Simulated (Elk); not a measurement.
BaF2 (Fm-3m): refractive index against wavelength

The refractive index of BaF2 (Fm-3m) below the direct gap (6.96 eV on the mesh) is read from one computed spectrum, n = √(Re ε).

Symmetry: Fm-3m, No. 225, cubic system. The conventional cell has a = 6.200 Å, b = 6.200 Å, c = 6.200 Å, α = 90.00°, β = 90.00°, γ = 90.00°. Ba on site a has 8 F at 2.68 Å as nearest neighbours. F on site c has 4 Ba at 2.68 Å as nearest neighbours.

Method: Elk 11.2.3 (patched build), PBE, independent particles, k-mesh 8×8×8, Lorentzian half width 0.15 eV.

Launch of the response step: `OMP_NUM_THREADS=4 elk`. The run took 24 s, its band step included, on 4 threads of Arm Neoverse N1, on a shared host.

```
wavelength (nm)  photon energy E (eV)       n
            532                 2.331  1.5891
            450                 2.755  1.5964
            405                 3.061       ?
            365                 3.397  1.6105
            308                 4.025  1.6286
            266                 4.661  1.6525
            248                 4.999  1.6683
```

In the single-oscillator model n² − 1 = E₀E_d/(E₀² − E²), so 1/(n² − 1) = E₀/E_d − E²/(E₀E_d) is linear in E².

Working, on the rows shown:

| x = E² (eV²) | y = 1/(n² − 1) |
| --- | --- |
| 5.43137 | 0.655635 |
| 7.59115 | 0.645789 |
| 11.5384 | 0.627467 |
| 16.2043 | 0.605203 |
| 21.7255 | 0.577782 |
| 24.9936 | 0.560782 |

Means: x̄ = 14.581, ȳ = 0.61211. Σ(x − x̄)(y − ȳ) = -1.471, Σ(x − x̄)² = 303.9. Slope = -1.471 / 303.9 = -0.004841; intercept = ȳ − slope · x̄ = 0.68269. Turned back into n, the line misses the rows shown by at most 0.00088.

Problem. Fill in the last column of the withheld row.

Solution. At x = 9.3718 the line gives y = 0.63733, that is 1.6028. The run gave 1.6026, so the interpolation is off by 0.00023, 0.3 % of the range in the table.

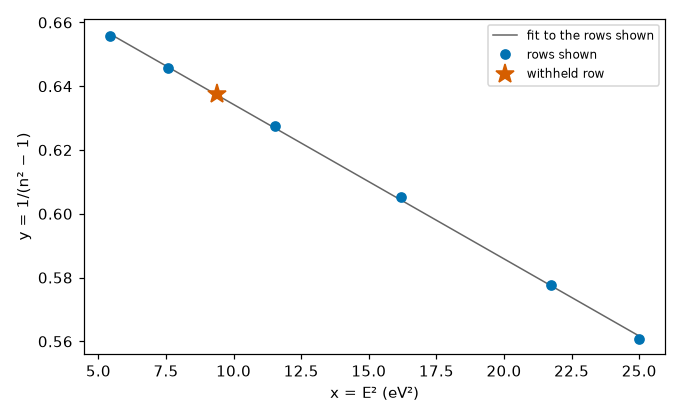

Refitted with all rows, the slope is -0.004845 and the intercept 0.68279. These give E₀ = √(intercept/−slope) = 11.87 eV and E_d = E₀/intercept = 17.4 eV; E₀ is 1.7 times the direct gap. The electronic limit at long wavelengths, without lattice vibrations, is n = √(1 + 1/intercept) = 1.570. Excitons are left out and so are local fields; PBE gaps are as a rule too small. The values come from a sum over the points of one k-mesh and carry its error, which grows as the direct gap shrinks. Spin-orbit coupling is left out.

[Logs are printed without paths, hosts, clocks, repeated set-up lines and the standing remarks that a program may print on its own settings, such as how far it seeks lower states.]
